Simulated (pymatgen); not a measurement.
# X-ray and neutron powder patterns of TiCr₂

TiCr₂ in the cubic space group Fd3̄m, with a = 6.826 Å (computed by DFT). The two patterns below are simulations from the same structure, for X-rays of 0.8266 Å and neutrons of 1.594 Å (without magnetic scattering). The axis Q = 4π sin θ/λ doesn’t depend on the wavelength, so lines of the same planes stand at the same place.

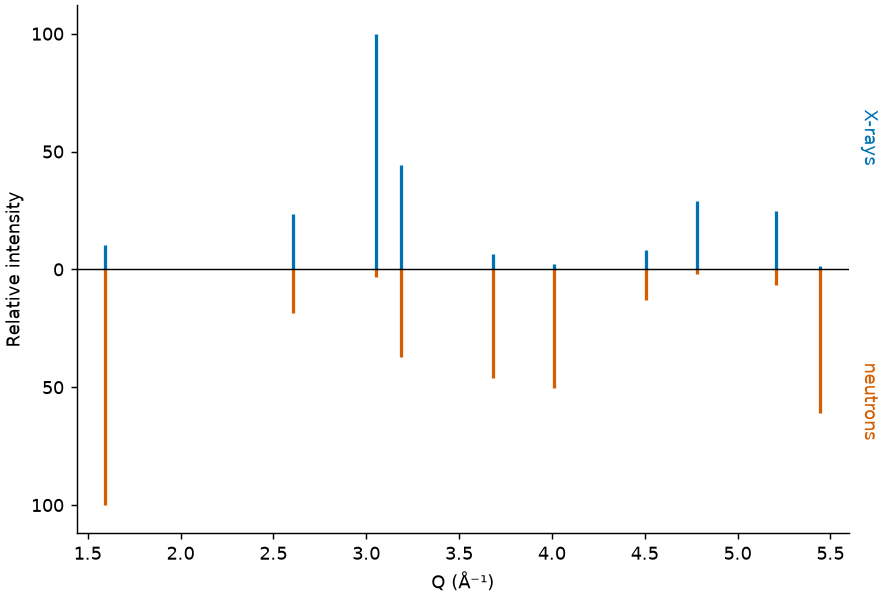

In the range that both cover, (311) (d = 2.058 Å) is the strongest line with X-rays and (111) (d = 3.941 Å) with neutrons. (111) goes from 11 % with X-rays to 100 % with neutrons. (311) goes from 100 % with X-rays to 3 % with neutrons. X-rays scatter from electrons, so Cr with 24 of them outweighs Ti with 22, and the atoms' scattering falls off towards high Q. Neutrons scatter from nuclei, without such a fall-off, and with scattering lengths that have nothing to do with the number of electrons: 3.6 fm for Cr and −3.4 fm for Ti. The negative sign of Ti means a phase opposite to that of the other nuclei. The X-ray pattern was computed with the atoms at rest, the neutron pattern with a B factor of 0.4 Å². Both patterns are scaled to their strongest line in the range shown; lines under about 2 % are missing. Whether TiCr₂ takes this structure at room conditions isn't tested here.

What the underlying runs cost (pymatgen, TiCr2), all on 1 thread of Arm Neoverse V2, shared host:

| run | wall time |
| --- | --- |
| X-ray powder pattern | 1.6 s |
| neutron powder pattern | 1.5 s |
